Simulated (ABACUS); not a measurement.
**Run report: GaSb, band-structure run (part 1 of 2)**

- system: GaSb (2 atoms in the cell)
- method: Kohn-Sham DFT of a periodic cell, SOGGA, PseudoDojo NC SR 0.4 PBEsol stringent, no spin polarisation (ABACUS 3.10.1)

The structure derives from an entry of the Crystallography Open Database.

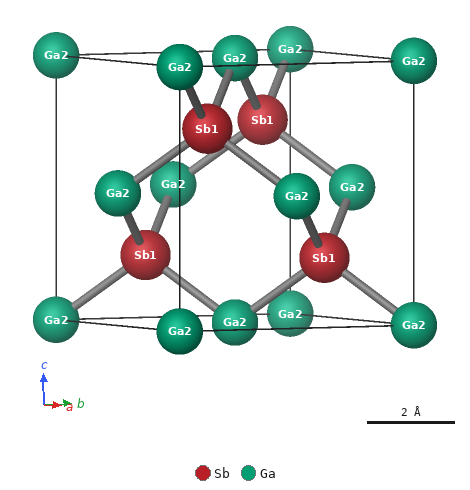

Figure 1. The input geometry (ball-and-stick view of the cell 4 times as large as that of the calculation, set on its symmetry axes, seen at an oblique angle; atoms are numbered from 1 in the order of the input). Near neighbours in the crystal (not all of them lie inside the picture): Sb has 4 Ga at 2.65 Å; Ga has 4 Sb at 2.65 Å.

### The input
```python
"""ABACUS run from a structure file: ASE reads it, the script writes STRU, KPT and INPUT."""
import re
import subprocess
from ase.io import read
from ase.units import Bohr

atoms = read("GaSb.cif")
atoms = atoms[(-atoms.numbers).argsort(kind="stable")]  # ABACUS lists atoms element by element
pseudo = {'Sb': 'Sb.upf', 'Ga': 'Ga.upf'}
orbital = {}
magmoms = None
kmesh = [6, 6, 6]
params = {
    'suffix': 'GaSb',
    'calculation': 'scf',
    'basis_type': 'pw',
    'pseudo_dir': './',
    'symmetry': 1,
    'dft_functional': 'GGA_X_SOGGA+GGA_C_PBE',
    'ecutwfc': 114,
    'pseudo_rcut': 10,
    'nspin': 1,
    'nbands': 33,
    'ks_solver': 'dav',
    'smearing_method': 'fd',
    'smearing_sigma': 0.00367493,
    'scf_thr': 1e-08,
    'scf_nmax': 100,
    'mixing_type': 'broyden',
    'mixing_beta': 0.7,
    'cal_force': 1,
    'cal_stress': 1,
    'out_chg': 1,
    'kpar': 4,
}

symbols = atoms.get_chemical_symbols()
elements = list(dict.fromkeys(symbols))
lines = ["ATOMIC_SPECIES"] + [f"{e} {atoms.get_masses()[symbols.index(e)]:.4f} {pseudo[e]}" for e in elements]
if orbital:
    lines += ["", "NUMERICAL_ORBITAL"] + [orbital[e] for e in elements]
lines += ["", "LATTICE_CONSTANT", f"{1 / Bohr:.10f}", "", "LATTICE_VECTORS"]
lines += [" ".join(f"{x:.10f}" for x in v) for v in atoms.cell]
lines += ["", "ATOMIC_POSITIONS", "Direct"]
for e in elements:
    lines += ["", e, "0.0", str(symbols.count(e))]
    for i, p in enumerate(atoms.get_scaled_positions(wrap=False)):
        if symbols[i] == e:
            mag = "" if magmoms is None else " mag " + " ".join(str(x) for x in (magmoms[i] if isinstance(magmoms[i], list) else [magmoms[i]]))
            lines.append(" ".join(f"{x:.10f}" for x in p) + " 1 1 1" + mag)
open("STRU", "w").write("\n".join(lines) + "\n")
open("KPT", "w").write("K_POINTS\n0\nGamma\n%d %d %d 0 0 0\n" % tuple(kmesh))
open("INPUT", "w").write("INPUT_PARAMETERS\n" + "".join(f"{k:<20s}{v}\n" for k, v in params.items()))

done = subprocess.run(['mpirun', '-np', '4', 'abacus'])
if done.returncode:
    raise SystemExit(done.returncode)
log = open("OUT.GaSb/running_scf.log").read()
print("final energy (eV):", re.findall(r"FINAL_ETOT_IS (\S+)", log))
```

### File GaSb.cif
```
data_GaSb
_cell_length_a 4.32607929
_cell_length_b 4.32607929
_cell_length_c 4.32607929
_cell_angle_alpha 60.00000000
_cell_angle_beta 60.00000000
_cell_angle_gamma 60.00000000
_space_group_name_H-M_alt 'P1'
_space_group_name_Hall 'P 1'
_space_group_IT_number 1
loop_
_space_group_symop_operation_xyz
'x,y,z'
loop_
_atom_site_label
_atom_site_type_symbol
_atom_site_symmetry_multiplicity
_atom_site_Wyckoff_symbol
_atom_site_fract_x
_atom_site_fract_y
_atom_site_fract_z
_atom_site_occupancy
Sb1 Sb 1 a 0.7500000000 0.7500000000 0.7500000000 1
Ga1 Ga 1 a 0.0000000000 0.0000000000 0.0000000000 1
```

### File INPUT
```
INPUT_PARAMETERS
suffix              GaSb
calculation         scf
basis_type          pw
pseudo_dir          ./
symmetry            1
dft_functional      GGA_X_SOGGA+GGA_C_PBE
ecutwfc             114
pseudo_rcut         10
nspin               1
nbands              33
ks_solver           dav
smearing_method     fd
smearing_sigma      0.00367493
scf_thr             1e-08
scf_nmax            100
mixing_type         broyden
mixing_beta         0.7
cal_force           1
cal_stress          1
out_chg             1
kpar                4
```

### File STRU
```
ATOMIC_SPECIES
Sb 121.7600 Sb.upf
Ga 69.7230 Ga.upf

LATTICE_CONSTANT
1.8897261258

LATTICE_VECTORS
4.3260792900 0.0000000000 0.0000000000
2.1630396450 3.7464945639 0.0000000000
2.1630396450 1.2488315213 3.5322289491

ATOMIC_POSITIONS
Direct

Sb
0.0
1
0.7500000000 0.7500000000 0.7500000000 1 1 1

Ga
0.0
1
0.0000000000 0.0000000000 0.0000000000 1 1 1
```

### File KPT
```
K_POINTS
0
Gamma
6 6 6 0 0 0
```

Machine: 4 threads of Intel Xeon @ 2.90GHz (Ice Lake), 16 GiB of memory available, shared host.

Launch command:
```bash
OMP_NUM_THREADS=1 python run_abacus.py > log
```

### Output
```
ABACUS v3.10.1

               Atomic-orbital Based Ab-initio Computation at UStc

 ------------------------------------------------------------------------------------

 READING GENERAL INFORMATION
                           global_out_dir = OUT.GaSb/
                           global_in_card = INPUT
                               pseudo_dir = ./
                              orbital_dir =
                                    DSIZE = 4
                                    GSIZE = 1

 READING UNITCELL INFORMATION
                                    ntype = 2
                  lattice constant (Bohr) = 1.88973
              lattice constant (Angstrom) = 1

 READING ATOM TYPE 1
                               atom label = Sb
                      L=0, number of zeta = 1
                      L=1, number of zeta = 1
                      L=2, number of zeta = 1
             number of atom for this type = 1

 READING ATOM TYPE 2
                               atom label = Ga
                      L=0, number of zeta = 1
                      L=1, number of zeta = 1
                      L=2, number of zeta = 1
             number of atom for this type = 1

                        TOTAL ATOM NUMBER = 2
DIRECT COORDINATES
    atom                   x                   y                   z     mag                  vx                  vy                  vz
taud_Sb1            0.7500000000        0.7500000000        0.7500000000  0.0000        0.0000000000        0.0000000000        0.0000000000
taud_Ga1            0.0000000000        0.0000000000        0.0000000000  0.0000        0.0000000000        0.0000000000        0.0000000000

                          Volume (Bohr^3) = 386.336
                             Volume (A^3) = 57.249

 Lattice vectors: (Cartesian coordinate: in unit of a_0)
             +4.32608                  +0                  +0
             +2.16304            +3.74649                  +0
             +2.16304            +1.24883            +3.53223
 Reciprocal vectors: (Cartesian coordinate: in unit of 2 pi/a_0)
            +0.231156           -0.133458          -0.0943691
                   -0           +0.266916          -0.0943691
                   +0                  -0           +0.283107
 The esolver type has been set to : ksdft_pw

                PAO radial cut off (Bohr) = 10

 Read in pseudopotential file is Sb.upf
                     pseudopotential type = NC
          exchange-correlation functional = PBESOL
                 nonlocal core correction = 1
                        valence electrons = 23
                                     lmax = 2
                           number of zeta = 5
                     number of projectors = 6
                           L of projector = 0
                           L of projector = 0
                           L of projector = 1
                           L of projector = 1
                           L of projector = 2
                           L of projector = 2
 XC functional updated to : GGA_X_SOGGA+GGA_C_PBE
          exchange-correlation functional = GGA_X_SOGGA+GGA_C_PBE
                PAO radial cut off (Bohr) = 10

 Read in pseudopotential file is Ga.upf
                     pseudopotential type = NC
          exchange-correlation functional = PBESOL
                 nonlocal core correction = 1
                        valence electrons = 21
                                     lmax = 2
                           number of zeta = 5
                     number of projectors = 6
                           L of projector = 0
                           L of projector = 0
                           L of projector = 1
                           L of projector = 1
                           L of projector = 2
                           L of projector = 2
 XC functional updated to : GGA_X_SOGGA+GGA_C_PBE
          exchange-correlation functional = GGA_X_SOGGA+GGA_C_PBE
     initial pseudo atomic orbital number = 26

 SETUP THE ELECTRONS NUMBER
            electron number of element Sb = 23
      total electron number of element Sb = 23
            electron number of element Ga = 21
      total electron number of element Ga = 21
            AUTOSET number of electrons:  = 44
                           occupied bands = 22
                                   NBANDS = 33
                                   NLOCAL = 18

%%%%%%%%%%%%%%%%%%%%%%%%%%%%%%%%%%%%%%%%%%%%%%%%%%%%%%%%%%%%%%%%%%%%%%%%%%%%%%%%%%%%%%%%%%%%%%%%%%%%%%%%%%
 Warning: the number of valence electrons in pseudopotential > 5 for Sb: [Kr] 4d10 5s2 5p3
 Warning: the number of valence electrons in pseudopotential > 3 for Ga: [Ar] 3d10 4s2 4p1
 Pseudopotentials with additional electrons can yield (more) accurate outcomes, but may be less efficient.
 If you're confident that your chosen pseudopotential is appropriate, you can safely ignore this warning.
%%%%%%%%%%%%%%%%%%%%%%%%%%%%%%%%%%%%%%%%%%%%%%%%%%%%%%%%%%%%%%%%%%%%%%%%%%%%%%%%%%%%%%%%%%%%%%%%%%%%%%%%%%

 SETUP THE PLANE WAVE BASIS
 energy cutoff for charge/potential (unit:Ry) = 456
            fft grid for charge/potential = [ 60, 60, 60 ]
                        fft grid division = [ 1, 1, 1 ]
        big fft grid for charge/potential = [ 60, 60, 60 ]
                                     nbxx = 216000
                                     nrxx = 216000

 SETUP PLANE WAVES FOR CHARGE/POTENTIAL
                    number of plane waves = 63375
                         number of sticks = 2095

 PARALLEL PW FOR CHARGE/POTENTIAL
     PROC   COLUMNS(POT)             PW
        1           2095          63375
 --------------- sum -------------------
        1           2095          63375
                            number of |g| = 516
                                  max |g| = 41.1436
                                  min |g| = 0

----------- Double Check Mixing Parameters Begin ------------
mixing_type: broyden
mixing_beta: 0.7
mixing_gg0: 1
mixing_gg0_min: 0.1
mixing_ndim: 8
----------- Double Check Mixing Parameters End ------------

 LATTICE VECTORS: (CARTESIAN COORDINATE: IN UNIT OF A0)
             +4.32608                  +0                  +0
             +2.16304            +3.74649                  +0
             +2.16304            +1.24883            +3.53223
                       right hand lattice = 1
                                   NORM_A = 4.32608
                                   NORM_B = 4.32608
                                   NORM_C = 4.32608
                           ALPHA (DEGREE) = 60
                           BETA  (DEGREE) = 60
                           GAMMA (DEGREE) = 60

 The lattice vectors have been changed (STRU_SIMPLE.cif)

(for optimal symmetric configuration:)
                             BRAVAIS TYPE = 3
                     BRAVAIS LATTICE NAME = 03. Cubic F (face-centered)
                                    ibrav = 3
                                    IBRAV = 3
                                  BRAVAIS = FACE CENTERED CUBIC
                       LATTICE CONSTANT A = 6.118
Original cell was already a primitive cell.
                        ROTATION MATRICES = 48
              PURE POINT GROUP OPERATIONS = 24
                   SPACE GROUP OPERATIONS = 24
                                       C2 = 3
                                       C3 = 8
                                       C4 = 0
                                       C6 = 0
                                       S1 = 6
                                       S3 = 0
                                       S4 = 6
                                       S6 = 0
                              POINT GROUP = T_d
                                       C2 = 3
                                       C3 = 8
                                       C4 = 0
                                       C6 = 0
                                       S1 = 6
                                       S3 = 0
                                       S4 = 6
                                       S6 = 0
               POINT GROUP IN SPACE GROUP = T_d

 SETUP K-POINTS
                                    nspin = 1
                   Input type of k points = Monkhorst-Pack(Gamma)
                                   nkstot = 216
                       right hand lattice = 1
(for reciprocal lattice: )
                             BRAVAIS TYPE = 2
                     BRAVAIS LATTICE NAME = 02. Cubic I (body-centered)
                                    ibrav = 2
                       right hand lattice = 1
(for k-lattice: )
                             BRAVAIS TYPE = 2
                     BRAVAIS LATTICE NAME = 02. Cubic I (body-centered)
                                    ibrav = 2
                       right hand lattice = 1
                        ROTATION MATRICES = 48
                               nkstot_ibz = 16
K-POINTS REDUCTION ACCORDING TO SYMMETRY
     IBZ    DIRECT_X    DIRECT_Y    DIRECT_Z  WEIGHT  ibz2bz
       1  0.00000000  0.00000000  0.00000000  0.0046       0
       2  0.16666667  0.16666667  0.16666667  0.0370       1
       3  0.33333333  0.33333333  0.33333333  0.0370       2
       4  0.50000000  0.50000000  0.50000000  0.0185       3
       5  0.16666667  0.16666667  0.00000000  0.0278       7
       6  0.33333333  0.33333333  0.16666667  0.1111       8
       7  0.50000000  0.50000000  0.33333333  0.1111       9
       8  0.50000000  0.33333333  0.33333333  0.1111      10
       9  0.33333333  0.16666667  0.16666667  0.0556      11
      10  0.33333333  0.33333333  0.00000000  0.0278      14
      11  0.50000000  0.50000000  0.16666667  0.1111      15
      12 -0.33333333  0.33333333  0.33333333  0.0556      16
      13  0.50000000  0.50000000  0.00000000  0.0139      21
      14  0.50000000  0.33333333  0.16666667  0.1111      51
      15  0.50000000  0.33333333 -0.33333333  0.1111      52
      16  0.50000000  0.33333333 -0.16666667  0.0556      58

                               nkstot now = 16
[... K-POINTS DIRECT COORDINATES: 16 rows ...]

           k-point number in this process = 4
       minimum distributed K point number = 4
[... stars of the k points ...]

[... K-POINTS CARTESIAN COORDINATES: 4 rows ...]

[... K-POINTS DIRECT COORDINATES: 4 rows ...]

 SETUP PLANE WAVES FOR WAVE FUNCTIONS
     energy cutoff for wavefunc (unit:Ry) = 114
              fft grid for wave functions = [ 60, 60, 60 ]
                    number of plane waves = 9185
                         number of sticks = 583

 PARALLEL PW FOR WAVE FUNCTIONS
     PROC   COLUMNS(POT)             PW
        1            583           9185
 --------------- sum -------------------
        1            583           9185

 SETUP NONLOCAL PSEUDOPOTENTIALS IN PLANE WAVE BASIS
 Sb non-local projectors:
 projector 1 L=0
 projector 2 L=0
 projector 3 L=1
 projector 4 L=1
 projector 5 L=2
 projector 6 L=2
 Ga non-local projectors:
 projector 1 L=0
 projector 2 L=0
 projector 3 L=1
 projector 4 L=1
 projector 5 L=2
 projector 6 L=2
      TOTAL NUMBER OF NONLOCAL PROJECTORS = 36

 Init Non-Local PseudoPotential table :
 Init Non-Local-Pseudopotential done.

                                     npwx = 7954

 Make real space PAO into reciprocal space.
       max mesh points in Pseudopotential = 1001
     dq(describe PAO in reciprocal space) = 0.01
                                    max q = 1286

 number of pseudo atomic orbitals for Sb is 5
WARNING: norm of atomic wavefunction # 5 of atomic type Sb is 0.999914, renormalized

 number of pseudo atomic orbitals for Ga is 5
WARNING: norm of atomic wavefunction # 4 of atomic type Ga is 0.999997, renormalized
WARNING: norm of atomic wavefunction # 5 of atomic type Ga is 0.998782, renormalized

 -------------------------------------------
 SELF-CONSISTENT
```
